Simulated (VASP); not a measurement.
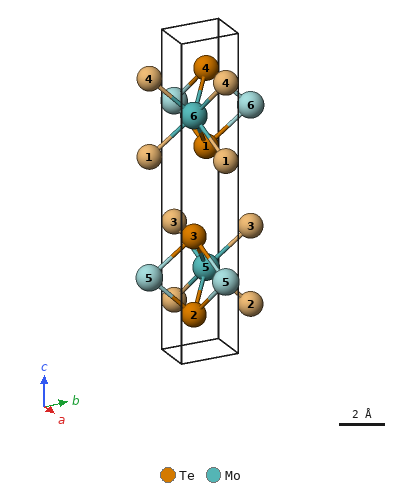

Fig. 1: The structure (ball-and-stick view of the cell of the calculation, seen slightly off an axis; neighbours outside the cell are drawn fainter; atoms are numbered from 1 in the order of the input). An atom can appear more than once, as a periodic image.

# Born-charge calculation of MoTe$_{2}$ (part 1 of 3)

The run: Born-charge calculation of MoTe$_{2}$ (P6₃/mmc, 6 atoms in the cell). Method and program: Kohn-Sham DFT of a periodic cell, LDA, VASP PAW LDA potentials, recommended, no spin polarisation (VASP 6.6.1).

The structure derives from a Materials Project entry.

### INCAR
```
PREC = Accurate
ENCUT = 600
EDIFF = 1E-8
ISMEAR = 0
SIGMA = 0.02
LREAL = False
LASPH = True
NELM = 100
ALGO = Normal
ISIF = 2
LWAVE = False
LCHARG = False
LEPSILON = True
IBRION = 8
NSW = 1
```

### KPOINTS
```
Automatic mesh
0
Gamma
  9 9 2
```

### POSCAR
```
Te2Mo
1.0
    3.5656545600      0.0000000000      0.0000000000
   -1.7828272800      3.0879474300      0.0000000000
    0.0000000000      0.0000000000     14.6477784100
Te Mo
4 2
Direct
    0.3333333300      0.6666666700      0.6278226900
    0.6666666700      0.3333333300      0.1278226900
    0.6666666700      0.3333333300      0.3721773100
    0.3333333300      0.6666666700      0.8721773100
    0.3333333300      0.6666666700      0.2500000000
    0.6666666700      0.3333333300      0.7500000000
```

Hardware: 1 thread of Intel Xeon (Sapphire Rapids), 64 GiB of memory available, shared host.

Command:
```bash
cat potpaw_LDA.64/Te/POTCAR potpaw_LDA.64/Mo_sv/POTCAR > POTCAR
mpirun -np 1 vasp_std > vasp.out
```

### OSZICAR
```
N       E                     dE             d eps       ncg     rms          rms(c)
DAV:   1     0.452327723235E+03    0.45233E+03   -0.28653E+04  1712   0.167E+03
DAV:   2    -0.140111782632E+02   -0.46634E+03   -0.45658E+03  1790   0.375E+02
DAV:   3    -0.417104508614E+02   -0.27699E+02   -0.27395E+02  1905   0.757E+01
DAV:   4    -0.425114827246E+02   -0.80103E+00   -0.79755E+00  1853   0.124E+01
DAV:   5    -0.425349689812E+02   -0.23486E-01   -0.23476E-01  1990   0.219E+00    0.213E+01
DAV:   6    -0.416805584131E+02    0.85441E+00   -0.10722E+01  1806   0.169E+01    0.911E+00
DAV:   7    -0.414810625079E+02    0.19950E+00   -0.93660E+00  1668   0.134E+01    0.645E+00
DAV:   8    -0.410867229666E+02    0.39434E+00   -0.15532E+00  1787   0.607E+00    0.270E+00
DAV:   9    -0.410826394359E+02    0.40835E-02   -0.30661E-01  1949   0.246E+00    0.110E+00
DAV:  10    -0.410745521414E+02    0.80873E-02   -0.52056E-02  1867   0.119E+00    0.220E-01
[... 252 further cycles ...]
RMM:   8    -0.820053903906E+00   -0.76577E-05   -0.21640E-07  2828   0.278E-03    0.112E-03
RMM:   9    -0.820059166622E+00   -0.52627E-05    0.80082E-06  2986   0.165E-03    0.492E-04
RMM:  10    -0.820058563454E+00    0.60317E-06    0.19052E-06  2958   0.679E-04    0.180E-04
RMM:  11    -0.820057657196E+00    0.90626E-06    0.24752E-06  2935   0.382E-04    0.527E-05
RMM:  12    -0.820058138412E+00   -0.48122E-06   -0.17920E-06  3213   0.214E-04    0.451E-05
RMM:  13    -0.820058008594E+00    0.12982E-06    0.92565E-07  3043   0.129E-04    0.275E-05
RMM:  14    -0.820058386716E+00   -0.37812E-06   -0.35583E-07  2944   0.995E-05    0.129E-05
RMM:  15    -0.820058261814E+00    0.12490E-06    0.20943E-07  3046   0.675E-05    0.739E-06
RMM:  16    -0.820058328784E+00   -0.66970E-07    0.13738E-08  3293   0.511E-05    0.708E-06
RMM:  17    -0.820058336967E+00   -0.81836E-08    0.86410E-08  2975   0.425E-05    0.187E-06
 Linear response finished
```

### Parts of OUTCAR
```
PREC = Accurate
   ENCUT = 600
   EDIFF = 1E-8
   ISMEAR = 0
   LREAL = False
   LASPH = True
   NELM = 100
   ISIF = 2
   LEPSILON = True
   IBRION = 8
   NSW = 1

 ion  position               nearest neighbor table
   1  0.333  0.667  0.628-   6 2.73   6 2.73   6 2.73   4 3.58
   2  0.667  0.333  0.128-   5 2.73   5 2.73   5 2.73   3 3.58
   3  0.667  0.333  0.372-   5 2.73   5 2.73   5 2.73   2 3.58
   4  0.333  0.667  0.872-   6 2.73   6 2.73   6 2.73   1 3.58
   5  0.333  0.667  0.250-   2 2.73   3 2.73   2 2.73   3 2.73   2 2.73   3 2.73
   6  0.667  0.333  0.750-   1 2.73   4 2.73   1 2.73   4 2.73   1 2.73   4 2.73

  LATTYP: Found a hexagonal cell.
 ALAT       =     3.5656545600
 C/A-ratio  =     4.1080194852

  Lattice vectors:

 A1 = (   3.5656545600,   0.0000000000,   0.0000000000)
 A2 = (  -1.7828272800,   3.0879474300,   0.0000000000)
 A3 = (   0.0000000000,   0.0000000000,  14.6477784100)

Analysis of symmetry for initial positions (statically):
=====================================================================
 Subroutine PRICEL returns:
 Original cell was already a primitive cell.

 Routine SETGRP: Setting up the symmetry group for a
 hexagonal supercell.

 Subroutine GETGRP returns: Found 24 space group operations
 (whereof 12 operations were pure point group operations)
 out of a pool of 24 trial point group operations.

The static configuration has the point symmetry D_3d.
 The point group associated with its full space group is D_6h.

Analysis of symmetry for dynamics (positions and initial velocities):
=====================================================================
 Subroutine PRICEL returns:
 Original cell was already a primitive cell.

 Routine SETGRP: Setting up the symmetry group for a
 hexagonal supercell.

 Subroutine GETGRP returns: Found 24 space group operations
 (whereof 12 operations were pure point group operations)
 out of a pool of 24 trial point group operations.

The dynamic configuration has the point symmetry D_3d.
 The point group associated with its full space group is D_6h.

 Subroutine INISYM returns: Found 24 space group operations
 (whereof 12 operations are pure point group operations),
 and found     1 'primitive' translations

----------------------------------------------------------------------------------------

                                     Primitive cell

  volume of cell :     161.2802

  direct lattice vectors                    reciprocal lattice vectors
     3.565654560  0.000000000  0.000000000     0.280453416  0.161919855  0.000000000
    -1.782827280  3.087947430  0.000000000     0.000000000  0.323839710  0.000000000
     0.000000000  0.000000000 14.647778410     0.000000000  0.000000000  0.068269738

  length of vectors
     3.565654560  3.565654560 14.647778410     0.323839710  0.323839710  0.068269738

  position of ions in fractional coordinates (direct lattice)
     0.333333330  0.666666670  0.627822690
     0.666666670  0.333333330  0.127822690
     0.666666670  0.333333330  0.372177310
     0.333333330  0.666666670  0.872177310
     0.333333330  0.666666670  0.250000000
     0.666666670  0.333333330  0.750000000

  ion indices of the primitive-cell ions
   primitive index   ion index
                 1           1
                 2           2
                 3           3
                 4           4
                 5           5
                 6           6

----------------------------------------------------------------------------------------

 KPOINTS: Automatic mesh

Automatic generation of k-mesh.
 Grid dimensions read from file:
 generate k-points for:    9    9    2

 Generating k-lattice:

  Cartesian coordinates                     Fractional coordinates (reciprocal lattice)
     0.031161491  0.017991095  0.000000000     0.111111111  0.000000000  0.000000000
     0.000000000  0.035982190  0.000000000     0.000000000  0.111111111  0.000000000
     0.000000000  0.000000000  0.034134869     0.000000000  0.000000000  0.500000000

  Length of vectors
     0.035982190  0.035982190  0.034134869

  Shift w.r.t. Gamma in fractional coordinates (k-lattice)
     0.000000000  0.000000000  0.000000000

 Subroutine IBZKPT returns following result:
 ===========================================

 Found     24 irreducible k-points:

 Following reciprocal coordinates:
            Coordinates               Weight
  0.000000  0.000000  0.000000      1.000000
  0.111111  0.000000  0.000000      6.000000
  0.222222 -0.000000  0.000000      6.000000
  0.333333  0.000000  0.000000      6.000000
  0.444444 -0.000000  0.000000      6.000000
  0.111111  0.111111  0.000000      6.000000
  0.222222  0.111111  0.000000     12.000000
  0.333333  0.111111  0.000000     12.000000
  0.444444  0.111111  0.000000      6.000000
  0.222222  0.222222  0.000000      6.000000
  0.333333  0.222222  0.000000     12.000000
  0.333333  0.333333  0.000000      2.000000
  0.000000  0.000000  0.500000      1.000000
  0.111111  0.000000  0.500000      6.000000
  0.222222 -0.000000  0.500000      6.000000
  0.333333  0.000000  0.500000      6.000000
  0.444444 -0.000000  0.500000      6.000000
  0.111111  0.111111  0.500000      6.000000
  0.222222  0.111111  0.500000     12.000000
  0.333333  0.111111  0.500000     12.000000
  0.444444  0.111111  0.500000      6.000000
  0.222222  0.222222  0.500000      6.000000
  0.333333  0.222222  0.500000     12.000000
  0.333333  0.333333  0.500000      2.000000
   k-points           NKPTS =     24   k-points in BZ     NKDIM =     24   number of bands    NBANDS=     31
   number of dos      NEDOS =    301   number of ions     NIONS =      6
   total plane-waves  NPLWV =  94080
   dimension x,y,z NGX =    28 NGY =   28 NGZ =  120
   dimension x,y,z NGXF=    56 NGYF=   56 NGZF=  240
   ions per type =               4   2
   NGX,Y,Z   is equivalent  to a cutoff of  13.05, 13.05, 13.62 a.u.
   NGXF,Y,Z  is equivalent  to a cutoff of  26.11, 26.11, 27.24 a.u.
 SYSTEM =  unknown system
   PREC   = accura    normal or accurate (medium, high low for compatibility)
   ISTART =      0    job   : 0-new  1-cont  2-samecut
   ICHARG =      2    charge: 1-file 2-atom 10-const
   ISPIN  =      1    spin polarized calculation?
   LNONCOLLINEAR =      F non collinear calculations
   LSORBIT =      F    spin-orbit coupling
   LASPH  =      T    aspherical Exc in radial PAW
   ENCUT  =  600.0 eV  44.10 Ry    6.64 a.u.   7.12  7.12 29.26*2*pi/ulx,y,z
   NELM   =    100;   NELMIN=  2; NELMDL= -5     # of ELM steps
   EDIFF  = 0.1E-07   stopping-criterion for ELM
   LREAL  =      F    real-space projection
   EDIFFG = 0.1E-06   stopping-criterion for IOM
   NSW    =      1    number of steps for IOM
   IBRION =      8    ionic relax: 0-MD 1-quasi-New 2-CG
   NFREE  =      0    steps in history (QN), initial steepest desc. (CG)
   ISIF   =      2    stress and relaxation
   ISYM   =      2    0-nonsym 1-usesym 2-fastsym
   POTIM  = 0.5000    time-step for ionic-motion
   TEBEG  =    0.0;   TEEND  =   0.0 temperature during run
   PSTRESS=    0.0 pullay stress
   NELECT =      52.0000    total number of electrons
   NUPDOWN=      -1.0000    fix difference up-down
   EMIN   =  10.00;   EMAX   =-10.00  energy-range for DOS
   EFERMI =   0.00;   METHOD = LEGACY
   ISMEAR =     0;   SIGMA  =   0.02  broadening in eV -4-tet -1-fermi 0-gaus
   EFERMI_NEDOS =   21; number of points for ismear=-14 and -15
   IALGO  =     38    algorithm
   IMIX   =      4    mixing-type and parameters
     AMIX     =   0.40;   BMIX     =  1.00
     AMIX_MAG =   1.60;   BMIX_MAG =  1.00
  volume/ion in A,a.u.               =      26.88       181.40
  Fermi-wavevector in a.u.,A,eV,Ry     =   1.122576  2.121360 17.145738  1.260176
  Thomas-Fermi vector in A             =   2.259237
   LORBIT       =      0    0 simple, 1 ext, 2 COOP (PROOUT), +10 PAW based schemes
   GGA     = CA    functional components
   LHFCALC =     F    Hartree Fock is set to
   AEXX    =    0.0000 exact exchange contribution
   IVDW    =     0    specifies the selected vdW correction
   LEPSILON=     T    determine dielectric tensor
   LRPA    =     F    only Hartree local field effects (RPA)
 non-spin polarized calculation
 Gauss-broadening in eV      SIGMA  =   0.02
  energy-cutoff  :      600.00
  volume of cell :      161.28
 maximum number of plane-waves:      5433
   NGX = 15   NGY = 15   NGZ = 59

--------------------------------------- Ionic step        1  -------------------------------------------

 number of electron      51.9999999 magnetization

 E-fermi :   7.1437     XC(G=0): -10.2307     alpha+bet :-12.8313

 val. band max:        6.9887057792   @ k =   0.0000   0.0000   0.0000
 cond. band min:       7.8988108921   @ k =   0.3333   0.3333   0.0000
 fundamental gap:      0.9101051128
 Fermi energy:         7.1436532367

 k-point     1 :       0.0000    0.0000    0.0000
  band No.  band energies     occupation
      1     -53.4383      2.00000
      2     -53.4383      2.00000
      3     -27.7711      2.00000
      4     -27.7711      2.00000
      5     -27.6686      2.00000
      6     -27.6686      2.00000
      7     -27.6686      2.00000
      8     -27.6686      2.00000
      9      -5.7430      2.00000
     10      -5.5823      2.00000
     11      -4.8174      2.00000
     12      -4.5548      2.00000
     13       1.5424      2.00000
     14       2.4010      2.00000
     15       4.3684      2.00000
     16       5.1709      2.00000
     17       5.1709      2.00000
     18       5.1786      2.00000
     19       5.1786      2.00000
     20       5.9594      2.00000
     21       5.9594      2.00000
     22       5.9769      2.00000
     23       5.9769      2.00000
     24       6.1769      2.00000
     25       6.4287      2.00000
     26       6.9887      2.00000
     27       9.8714      0.00000
     28       9.8714      0.00000
     29       9.9370      0.00000
     30       9.9370      0.00000
     31      10.1313      0.00000

 k-point     2 :       0.1111    0.0000    0.0000
  band No.  band energies     occupation
      1     -53.4373      2.00000
      2     -53.4373      2.00000
      3     -27.7681      2.00000
      4     -27.7681      2.00000
      5     -27.6822      2.00000
      6     -27.6822      2.00000
      7     -27.6718      2.00000
      8     -27.6717      2.00000
      9      -5.5790      2.00000
     10      -5.4199      2.00000
     11      -4.7018      2.00000
     12      -4.4486      2.00000
     13       1.7254      2.00000
     14       2.5764      2.00000
     15       4.2409      2.00000
     16       4.8039      2.00000
     17       4.8226      2.00000
     18       5.3035      2.00000
     19       5.3170      2.00000
     20       5.3598      2.00000
     21       5.7429      2.00000
     22       5.7667      2.00000
     23       5.9625      2.00000
     24       6.2029      2.00000
     25       6.7521      2.00000
     26       6.8407      2.00000
     27       9.3508      0.00000
     28       9.3573      0.00000
     29       9.3650      0.00000
     30       9.5033      0.00000
     31       9.7757      0.00000
```

Cost: the VASP run behind this (6 atoms in its input) needed 64 min (wall time) on one MPI rank of Intel Xeon Platinum 8488C (Sapphire Rapids). The machine was shared with other jobs.
